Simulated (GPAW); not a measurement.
# Dielectric function of CaS

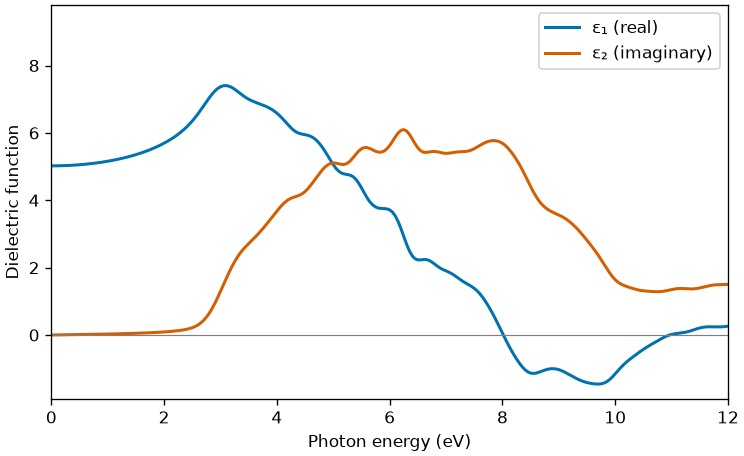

Oldhamite (CaS), cubic, space group Fm3̄m (No. 225); a = 5.575 Å. The run used LDA in GPAW, with local fields in the random-phase approximation (RPA), on a mesh of 16 × 16 × 16 k-points, with Lorentzian lines of 0.20 eV full width, widened afterwards by a Gaussian of 0.37 eV to dampen the ripples of the k-mesh.

With the ions held still, the dielectric constant at zero frequency is 5.02; its root, 2.24, is the refractive index between the lattice vibrations and the gap. ε₂ is largest at 6.2 eV (6.10) and almost as large at 7.8 eV. Between 8.0 and 11.0 eV ε₁ is negative; at normal incidence a surface reflects 18 to 41 % of that light. The smallest vertical gap on the mesh is 2.88 eV.

Small bumps, above all near the onset, can be left over from the k-mesh. The attraction between electron and hole is left out; it would move strength to lower energies. The smallest gap of all, 2.02 eV on the mesh, is indirect; the weak absorption that sets in there needs phonons and is missing here. LDA as a rule gives too small gaps, so direct absorption probably starts at a higher energy in the real crystal.

Values given without a source come from calculations.

Measured cost of this study's runs, whether or not they are used above (GPAW, LDA, CaS, 2 atoms, cutoff 450 eV), all on 1 thread of Arm Neoverse V2, shared host:

| run | k-mesh | local-field cutoff | wall time |
| --- | --- | --- | --- |
| SCF | 7×7×7 | – | 3.2 s |
| states at fixed density | 16×16×16 | – | 65 s |
| dielectric function | 16×16×16 | 60 eV | 11 s |

Each time is that of one step. Some steps read the files of earlier runs, which need not all be listed here.
